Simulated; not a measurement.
## SrTiO3: 7 runs along one coordinate

System: SrTiO3 (C2/m, 10 atoms in the cell).
Method: DFT PBEsol, scalar-relativistic, plane waves, PAW, PAW set soft_1, no spin polarisation.

The 7 runs differ only in the geometry, by a strain of the cell at fixed fractional positions. Against run 4, the strain is εxx = η, εxy = −0.01 η, εxz = −0.01 η, εyy = η, εyz = −0.01 η and εzz = η. The structure derives from an entry of the Crystallography Open Database.

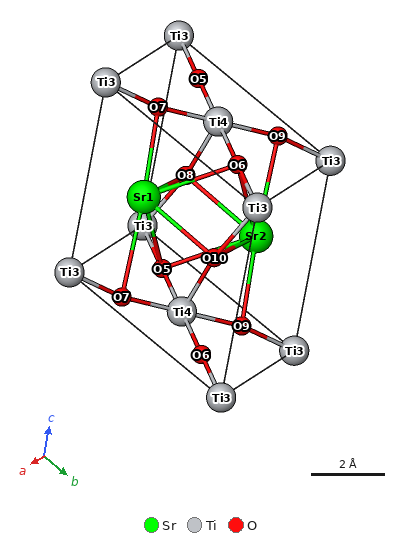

Figure 1. The structure of run 4 (ball-and-stick view of the cell of the calculation, seen slightly off an axis; atoms are numbered from 1 in the order of the input).

## Input of run 4
```yaml
crystal:
  lattice:
    - [-2.6998679857, 2.7517936446, 3.9041848864]
    - [2.7517936446, -2.6998679857, 3.9041848864]
    - [2.7363642356, 2.7363642356, -3.8676886365]
  atoms:
    - { symbol: Sr, position: [0.75, 0.25, 0.5] }
    - { symbol: Sr, position: [0.25, 0.75, 0.5] }
    - { symbol: Ti, position: [0.0, 0.0, 0.0] }
    - { symbol: Ti, position: [0.5, 0.5, 0.0] }
    - { symbol: O, position: [0.25, 0.25, 0.0] }
    - { symbol: O, position: [0.75, 0.75, 0.0] }
    - { symbol: O, position: [0.7252818597, 0.2252818597, 0.9505637194] }
    - { symbol: O, position: [0.2252818597, 0.2747181403, 0.5] }
    - { symbol: O, position: [0.2747181403, 0.7747181403, 0.0494362806] }
    - { symbol: O, position: [0.7747181403, 0.7252818597, 0.5] }
basis:
  ecutwfc: 520.0
kpoints:
  mp_grid: { grid: [8, 8, 8] }
hamiltonian:
  xc: pbesol
  pseudopotentials: { kind: paw, paw: { folder: soft_1 } }
scf:
  occupations: { method: gaussian, width: 0.05 }
output:
  forces: true
  stress: true
  eigenvalues: true
```

Command:
```bash
dft run input.yaml --threads 4 --pin off --max-ram 8192MiB --backend cpu --events-out ev --progress --plain --runs-dir out
```

Run 2 differs from it as follows:
```diff
-    - [-2.6998679857, 2.7517936446, 3.9041848864]
-    - [2.7517936446, -2.6998679857, 3.9041848864]
-    - [2.7363642356, 2.7363642356, -3.8676886365]
+    - [-2.6449864069, 2.6969120658, 3.8261011887]
+    - [2.6969120658, -2.6449864069, 3.8261011887]
+    - [2.6814826568, 2.6814826568, -3.7896049388]
```

## Results, with one run withheld

| run | strain parameter η (%) | free energy per atom, from the lowest run given (meV) | pressure (GPa) | gap on the mesh (eV) |
| --- | --- | --- | --- | --- |
| 1 | −3.0003 | 62.02 | 20.88 | 2.11 |
| 2 | −2.0002 | ? | ? | ? |
| 3 | −1.0001 | 6.55 | 6.07 | 2.00 |
| 4 | 0.0000 | 0.00 | 0.06 | 1.94 |
| 5 | 1.0001 | 5.79 | −5.16 | 1.88 |
| 6 | 2.0002 | 22.71 | −9.67 | 1.82 |
| 7 | 3.0003 | 49.65 | −13.55 | 1.76 |

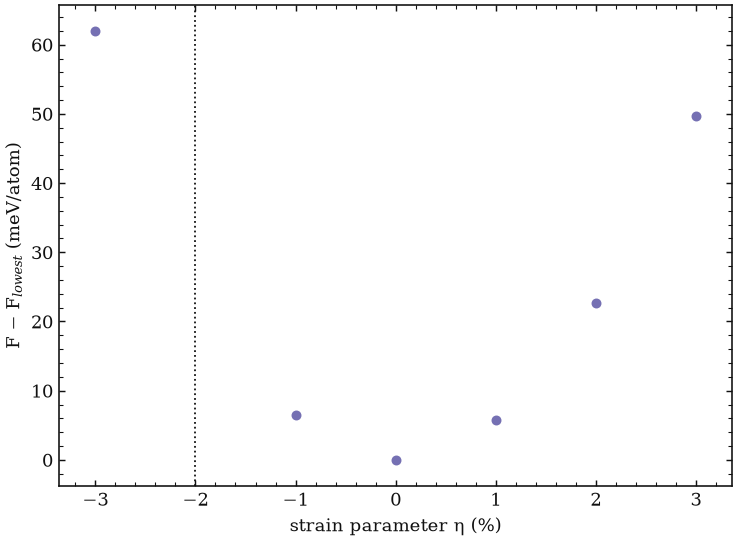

Figure 2. Free energy per atom of the runs given; the dotted line marks run 2.

Estimate the energy of run 2 from the others.

A cubic polynomial in the coordinate, fitted to the 6 runs given, misses them by at most 0.04 meV per atom. With x = η − 0.3334, it reads F = 0.58698 + 3.874 x + 5.9974 x² − 0.20758 x³ (meV per atom). At run 2 it gives 26.84 meV per atom, and the run itself gives 26.74. The fit has its minimum at η = 0.0157 %. The gap on the mesh goes, without turning, from 2.11 eV in run 1 to 1.76 eV in run 7; run 2 has 2.05 eV. These are gaps of this functional on this mesh, which can miss the band edges; they aren't the measured gap.

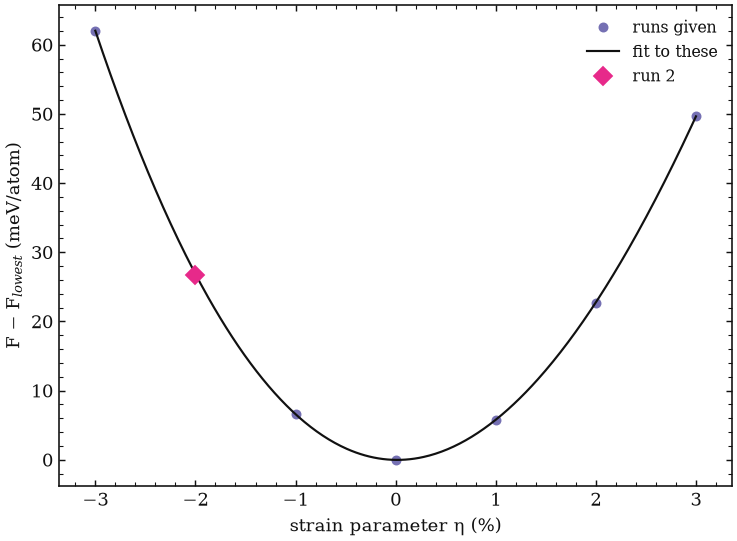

Figure 3. The fit and the withheld run.

## Output, shortened to warnings, some set-up lines, iterations and results (run 2)
```
Warning: [file] the record states the generating functional pbe (its physics header spells it `PBE`), which answers neither for hamiltonian.xc's functional nor for the pbesol family's — results may be inconsistent (PPs are generated against a specific XC)
Warning: [file] the record states the generating functional pbe (its physics header spells it `PBE`), which answers neither for hamiltonian.xc's functional nor for the pbesol family's — results may be inconsistent (PPs are generated against a specific XC)
Warning: [file] the record states the generating functional pbe (its physics header spells it `PBE`), which answers neither for hamiltonian.xc's functional nor for the pbesol family's — results may be inconsistent (PPs are generated against a specific XC)
Basis set: ecut = 520 eV, 2961 PW (Γ), exchange–correlation on 80×80×80 points (8 copies of the dense FFT grid, shifted against one another)
Symmetry: 4 space group operations
k-points: 150 of 512
Initial density: superposition of atomic densities (chi_scale 0.1, normalization cell, long waves kept (reshape's long-wave potential 0.00 eV rms))
[...]
SCF iter   1: F=—  HF=-15314.688736 eV  |F-HF|=—  |Δ(HF+E_count)|=         —  Δρ=5.22e-2  dr2=2.67e0  ethr=3.10e-3  ⟨swp⟩=10.2  Hψ=36886  notcnv=0  defer=20
SCF iter   2: F=—  HF=-15314.418768 eV  |F-HF|=—  |Δ(HF+E_count)|=   2.70e-1  Δρ=2.91e-2  dr2=9.86e-1  ethr=3.10e-3  ⟨swp⟩=2.4  Hψ=10884  notcnv=0  defer=529
SCF iter   3: F=—  HF=-15314.289358 eV  |F-HF|=—  |Δ(HF+E_count)|=   1.29e-1  Δρ=6.27e-3  dr2=2.42e-2  ethr=1.23e-3  ⟨swp⟩=2.7  Hψ=13963  notcnv=0  defer=530
SCF iter   4: F=—  HF=-15314.294078 eV  |F-HF|=—  |Δ(HF+E_count)|=   4.72e-3  Δρ=2.22e-3  dr2=3.32e-3  ethr=3.02e-5  ⟨swp⟩=2.8  Hψ=14582  notcnv=0  defer=380
SCF iter   5: F=—  HF=-15314.295019 eV  |F-HF|=—  |Δ(HF+E_count)|=   9.41e-4  Δρ=3.06e-4  dr2=8.02e-5  ethr=4.15e-6  ⟨swp⟩=2.0  Hψ=12706  notcnv=0  defer=380
SCF iter   6: F=—  HF=-15314.295065 eV  |F-HF|=—  |Δ(HF+E_count)|=   4.64e-5  Δρ=8.37e-5  dr2=8.53e-6  ethr=1.00e-7  ⟨swp⟩=2.0  Hψ=12827  notcnv=0  defer=380
SCF iter   7: F=—  HF=-15314.295067 eV  |F-HF|=—  |Δ(HF+E_count)|=   2.17e-6  Δρ=2.15e-5  dr2=5.09e-7  ethr=1.07e-8  ⟨swp⟩=2.1  Hψ=9871  notcnv=0  defer=380
SCF iter   8: F=-15314.295067 eV  HF=-15314.295068 eV  |F-HF|=3.98e-8  |Δ(HF+E_count)|=   5.75e-8  Δρ=8.69e-6  dr2=6.86e-8  ethr=1.25e-10  ⟨swp⟩=16.0  Hψ=41378  notcnv=0
SCF 1 converged in 8 iterations: F = -15314.295067 eV  dr2 = 6.86e-8
SCF converged after 8 iterations
Free energy (F): -15314.295067 eV
Harris-Foulkes:  -15314.295068 eV  (|F-HF|=3.98e-8)
Internal energy: -15314.295067 eV  (E = F + TS)
E sigma→0 (E₀):  -15314.295067 eV
Fermi energy:    11.802795 eV
--- Per-component energies (eV) ---
  E_band       = -333.713915
  E_kinetic    = 2054.428412
  E_local      = -4700.153417  (includes V_loc(G=0)·N_el)
  E_nonlocal   = 904.437139
  E_hartree    = 1628.359424
  E_xc         = -1013.563636
  E_vxc        = -1160.347119  (∫ρ·V_xc dr)
  E_paw        = -8253.892681  (= ΣΔE_a)
  E_vpaw       = -688.794437  (= ΣTr[D̂ρ^β])
  E_aug_tail   = 0.001259  (compensation charges beyond the density's cutoff)
  E_ewald      = -5934.670760
  E_core_change = 0.759192  (= ΣΔE_core)
  E_smearing   = -0.000000  (= −TS)
  E_closure    = 0.000000  (closes the sum)
  Σ components = -15314.295067   (vs F -15314.295067, Δ=0.00e0)
--- Forces (eV/Å), atoms counted from 1 ---
  atom   1  Sr    -0.03278102    -0.03278102    -0.02862187
  atom   2  Sr     0.03278102     0.03278102     0.02862187
  atom   3  Ti     0.00000000     0.00000000     0.00000000
  atom   4  Ti     0.00000000     0.00000000     0.00000000
  atom   5  O      0.00406515    -0.00406515     0.00000000
  atom   6  O     -0.00406515     0.00406515    -0.00000000
  atom   7  O     -0.04947076    -0.04947076    -0.03470886
  atom   8  O      0.02364169    -0.02364169     0.00000000
  atom   9  O      0.04947076     0.04947076     0.03470886
  atom  10  O     -0.02364169     0.02364169     0.00000000
  max |Σ_I F_I| component: 1.04e-17 eV/Å
--- Stress (GPa, compression-positive) ---
       12.887182      -2.134019      -1.745160
       -2.134019      12.887182      -1.745160
       -1.745160      -1.745160      13.144948
  P = ⅓ Tr σ = 12.9731 GPa (129.731 kbar)
```

The program warns: the PAW datasets were made with another functional.

Timing: 7 timed runs behind this (PBEsol single point; inputs of 10 atoms) needed 34 to 42 s of wall time each (median 38 s), on 4 threads of Arm Neoverse N1. The hosts were shared, and the program was a development build.
